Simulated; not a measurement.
# Charge state −1 of Cd_Al in Al2O3 (R-3c), part 2 of 2

One charge state (−1) of a substitutional impurity in Al2O3 (R-3c), run in a cell of 80 host atoms with 1 Al taken out and 1 Cd put in.

Plane-wave PAW DFT, PBEsol; relaxation and single points of a defect supercell at fixed charge in a uniform background.

So far: Set-up; Relaxation, PBEsol.

### 3. Levels and charges at this geometry

Level of this step: plane-wave PAW DFT, PBEsol; single point of a charged defect supercell on the structure relaxed with PBEsol; PAW set soft_1.

The relaxed structure is kept and the sampling changed to a 2×2×2 shifted mesh. This run also reports how far each state near the gap is spread.

The sampling is now a 2×2×2 shifted mesh.

The input, qm1.point/input.yaml:

```yaml
crystal:
  checkpoint: "../qm1.relax.run"
  host: checkpoint
total_charge: -1
basis:
  ecutwfc: 420
  xc_grid: 2
hamiltonian:
  xc: pbesol
  pseudopotentials: { kind: paw, paw: { folder: soft_1 }, xc_functional: pbe }
kpoints:
  mp_grid: { grid: [2, 2, 2], shift: [0.5, 0.5, 0.5] }
scf:
  occupations: { method: fermi_dirac, width: 0.01 }
  max_iter: 100
output:
  forces: true
  eigenvalues: true
  charged_corrections:
    epsilon: [3.29, 3.29, 3.26]
    static_epsilon: [9.66, 9.66, 11.75]
    defect_position: [0.426023, 0.426023, 0.426023]
  eigenstates: { localisation: true }
  populations: true
  band_densities: [{ bands: [v1, v1] }, { bands: [c1, c1] }]
  write_density: true
  write_potential: true
  volumetric_format: npy
checkpoint:
  read: "../qm1.relax.run"
  write: "../qm1.point.run"
  compress: false
  write_wavefunctions: false
  write_every: 100000
```

Run with:

```sh
$ dft run input.yaml --threads 4 --pin off --max-ram 7536MiB --backend cpu --events-out ev --progress --plain --runs-dir out
```

Numbers of over 12 decimals in the logs are rounded to 6 here.

The log of the run:

```text
[...]
crystal.checkpoint: the structure is that of <dir>, a `relax` run, at its step 6: its result, under pbesol at a charge of -1 e; 80 atoms read, 0 with a starting moment; crystal.structure_sha256 for this input is
[...]
Crystal: 80 atoms, lattice volume = 684.717 Å³
Basis set: ecut = 420 eV, 13355 PW (Γ), exchange–correlation on 144×144×144 points (8 copies of the dense FFT grid, shifted against one another)
Bands: 281, of which v1, the nominal top of the filled ones, is band 201 counted from 1 (200 counted from 0)
Symmetry: 1 space group operations
[...]
k-points: 4 of 8 (time reversal used)
[...]
SCF iter   6: F=-51474.142781 eV  HF=-51474.142781 eV  |F-HF|=2.17e-9  |Δ(HF+E_count)|=   7.48e-8  Δρ=1.30e-6  dr2=9.11e-9  ethr=2.49e-11  ⟨swp⟩=6.0  Hψ=6101  notcnv=0
SCF 1 converged in 6 iterations: F = -51474.142781 eV  dr2 = 9.11e-9
[...]
SCF converged after 6 iterations
Free energy (F): -51474.142781 eV
[...]
Internal energy: -51474.142781 eV  (E = F + TS)
E sigma→0 (E₀):  -51474.142781 eV
Fermi energy:    11.305828 eV
[...]
--- Forces (eV/Å), atoms counted from 1 ---
  atom   1  Al    -0.00056716    -0.00109633     0.00830693
  atom   2  Cd     0.00082428     0.00034640    -0.00813760
  [... 15 atoms left out ...]
  atom  18  O      0.00218414     0.00547968     0.00361439
  [... 1 atom left out ...]
  atom  20  O     -0.02153863    -0.01340467    -0.00766409
  [... 4 atoms left out ...]
  atom  25  O      0.00371840    -0.00288096     0.00429284
  atom  26  O     -0.00280066     0.02566175    -0.00573866
  [... 6 atoms left out ...]
  atom  33  Al     0.00102158     0.00174733    -0.00123528
  [... 13 atoms left out ...]
  atom  47  O     -0.00652207    -0.00333505     0.00546189
  [... 1 atom left out ...]
  atom  49  O      0.02438775    -0.00781485    -0.00910945
  [... 3 atoms left out ...]
  atom  53  Al    -0.00148460    -0.00067240    -0.00113004
  [... 27 atoms left out ...]
  max |Σ_I F_I| component: 2.01e-5 eV/Å
[...]
F Makov-Payne    = n/a  (the rows are of the electrons' constant alone; dft place-levels tells what screens the charge)
[...]
--- Band table (eV) ---
[...]
[... further k-points left out ...]
--- Löwdin populations: 80 sites ---
  site symbol       q [e]
     0     Al      1.8048
     1     Cd     18.3979
  [... 15 atoms left out ...]
    17      O      6.8368
  [... 1 atom left out ...]
    19      O      6.8640
  [... 4 atoms left out ...]
    24      O      6.8368
    25      O      6.8640
  [... 6 atoms left out ...]
    32     Al      1.7883
  [... 13 atoms left out ...]
    46      O      6.8368
  [... 1 atom left out ...]
    48      O      6.8640
  [... 3 atoms left out ...]
    52     Al      1.7883
  [... 27 atoms left out ...]
  spilling = 0.007889 (of n_electrons = 402.000000)
--- Band densities, each state counted as filled ---
  window                                       electrons  max residual (eV)  cut levels
  bands: [v1, v1]                               2.000000            6.0e-10           0
  bands: [c1, c1]                               2.000000             7.7e-5           0
```

The job ended after 71 s (4 threads of Arm Neoverse V1, shared host; peak memory 3.7 GiB; 4.7 min of CPU time).

Under PBEsol at a 2×2×2 shifted mesh the largest force component on this structure is 0.03 eV/Å.

States next to the filling edge at the first k-point, on the run's own zero (eigenstates.tsv). The participation number counts the atoms that a state is spread over, of 80; bands count from 0.

```
spin  band  energy (eV)  occupation  participation  largest share on  share
both   195        7.663        2.00           41.7                O9   0.05
both   196        7.798        2.00           16.3               O25   0.13
both   197        7.827        2.00           32.4               O18   0.07
both   198        7.845        2.00           25.2               O47   0.09
both   199        8.533        2.00           11.9               Cd2   0.14
both   200        8.584        2.00           12.4               Cd2   0.13
both   201       14.025        0.00           63.5               Cd2   0.06
both   202       15.366        0.00           27.0               Cd2   0.15
both   203       15.952        0.00           32.8               Cd2   0.13
both   204       16.649        0.00           64.3              Al73   0.02
both   205       16.814        0.00           55.5               O29   0.04
```

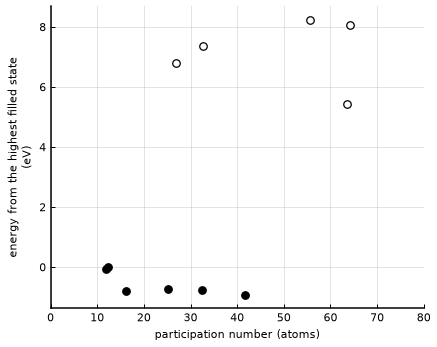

States next to the filling edge at the first k-point: energy against spread. Filled marks are occupied, open marks empty.

Under PBEsol at the first k-point of a 2×2×2 shifted mesh, the highest filled state is spread over 12 of 80 atoms, and the lowest empty one, 5.44 eV above it, is spread over 63 of 80 atoms.

Löwdin populations of the atoms near the centre, and their excess over far atoms of the same element, which can also hold differences between inequivalent host sites (the log counts sites from 0):

```csv
atom,distance from the centre (Å),electrons,excess
Cd2,0.29,18.398,-
O25,2.11,6.837,0.058
O18,2.11,6.837,0.058
O47,2.12,6.837,0.058
O20,2.14,6.864,0.085
O26,2.15,6.864,0.085
O49,2.15,6.864,0.085
Al1,2.57,1.805,0.053
```

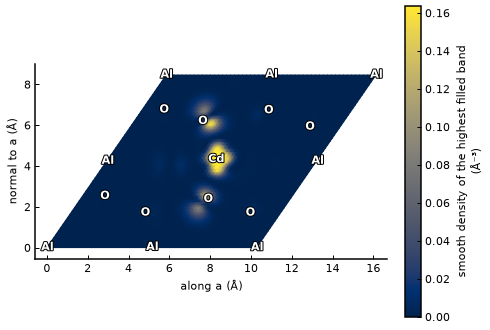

Smooth density of the highest filled band in the ac plane at fractional y = 0.426, through the centre, with atoms of Cd and O and Al within 0.45 Å of it.

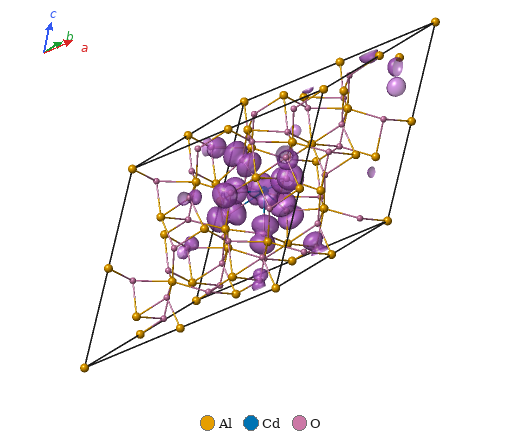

Surface of smooth density of the highest filled band = 0.021 Å⁻³, which holds about 70 % of the integral of its size. Bonds to atoms that aren't drawn are left out.

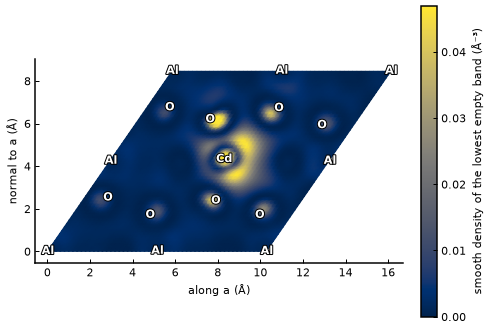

Smooth density of the lowest empty band in the ac plane at fractional y = 0.426, through the centre, with atoms of Cd and O and Al within 0.45 Å of it.

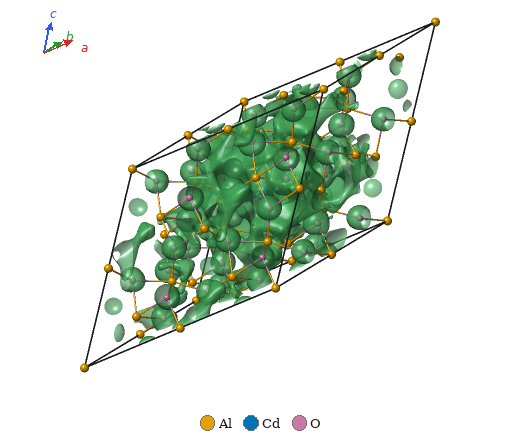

Surface of smooth density of the lowest empty band = 0.0024 Å⁻³, which holds about 70 % of the integral of its size. Bonds to atoms that aren't drawn are left out.

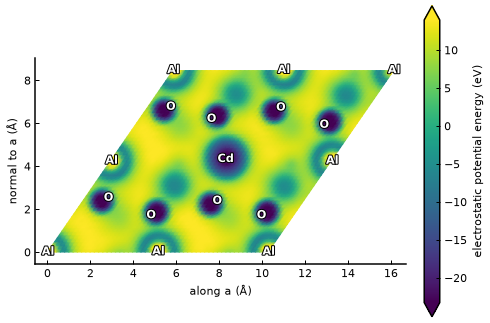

Electrostatic potential energy in the ac plane at fractional y = 0.426, through the centre, with atoms of Cd and O and Al within 0.45 Å of it. With pseudopotentials it is smooth inside the atoms' cores, unlike the true potential.

From the caveats of place-levels on the PBEsol run of this state at a 2×2×2 shifted mesh, each cut to its opening words:

- charge −1: it parts from the run at its places by a charge that spreads by about 1.8 Å along one vector (1.4 Å or more is wide), by its potential at epsilon [3.29, 3.29, [...]
- charge −1: its alignment with the host at atomic sites is doubtful: the mean over the far sites moves by -0.0719 eV from their farther parts to their nearer, more than [...]
- charge −1: its displacements don't fall off away from the defect: farther atoms stand 0.013 Å off the host's places

### 4. What came out

```yaml
charge: −1
total_moment: none, the run has no spin polarisation
energy_gained_in_the_first_finished_relaxation_of_this_state_as_set_up: 7.58 eV, from the randomly displaced start
largest_displacement_from_the_ideal_sites: 0.30 Å
neighbours_of_cd2: O 2.04, O 2.04, O 2.04, O 2.32, O 2.32, O 2.32 Å
move_of_cd2_off_its_site: 0.29 Å
highest_filled_state_at_the_first_k_point: spread over 12 of 80 atoms
lowest_empty_state_at_the_first_k_point: 5.44 eV above it, spread over 63 of 80 atoms
```

At charge −1 the cell relaxes by 7.58 eV from its start (a figure that depends in part on that start) in its first finished relaxation; after the last one (PBEsol) atoms stand up to 0.30 Å from the ideal sites; at the first k-point the highest filled state is spread over 12 of 80 atoms and the lowest empty one lies 5.44 eV above it. place-levels (PBEsol) holds charge −1 at 0 μB, and puts (0/−1) at 0.95 eV above the valence top, with a gap of 6.04 eV. The energy fell by 7.581 eV from the randomly displaced start; against the sites as typed, O20 ends farthest off, by 0.30 Å, once the mean shift is taken out. Against a neutral run at the same places, place-levels reads the difference in charge as wide (1.78 Å where it is widest against the cell, wide from 1.36 Å); the carrier so read can be that of either run. What this leaves open: PBEsol makes the gap too small and tends to spread out bound carriers; spin–orbit coupling, which can matter with heavy atoms, is left out.

[Logs are printed without paths, hosts, clocks, repeated set-up lines and the standing remarks that a program may print on its own settings, such as how far it seeks lower states.]

[Hosts, paths, dates, database ids (printed as entryN), source tags and the programs' standing remarks are cut or masked in the printed files.]

[A defect's name tells the site on which it was built; relaxed atoms can leave that site.]

[For some hosts the program warned that the k-mesh of the response run may be too coarse for force constants and the static dielectric constant; such warnings are not shown here.]
